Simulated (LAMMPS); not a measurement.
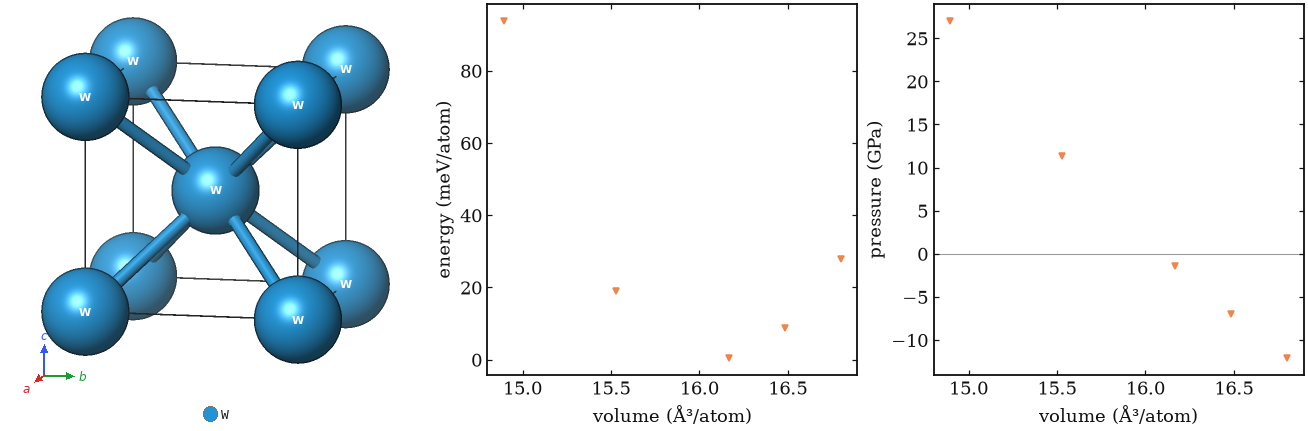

Plotted: energy and pressure against volume for W, space group Im-3m (No. 229). The conventional cell is drawn beside the plot.

Cell as given: a = 2.741 Å, b = 2.741 Å, c = 2.741 Å, α = 109.47°, β = 109.47°, γ = 109.47°; 1 atom.

Computed with LAMMPS 22 Jul 2025 update 4: interatomic potential or force field; energies at scaled volumes of the given cell, shape and fractions fixed unless a setting frees them, counted from the fit's minimum, third-order Birch-Murnaghan fit.

```
   setting               value
    method       SNAP-with-ZBL
potentials  W_2940_2017_2.snap
```

The points at volume 15.21 Å³/atom and 15.85 Å³/atom are left out of the plot. What values does the calculation give there?

| volume (Å³/atom) | energy (meV/atom) | pressure (GPa) |
| --- | --- | --- |
| 15.21 | 48.69 | 18.73 |
| 15.85 | 3.41 | 4.63 |

The LAMMPS run behind this took 0.08 s of wall time on one thread of Arm Neoverse V2. Command: `lmp -in in.lammps -log none -nocite`. The host was shared with other jobs.
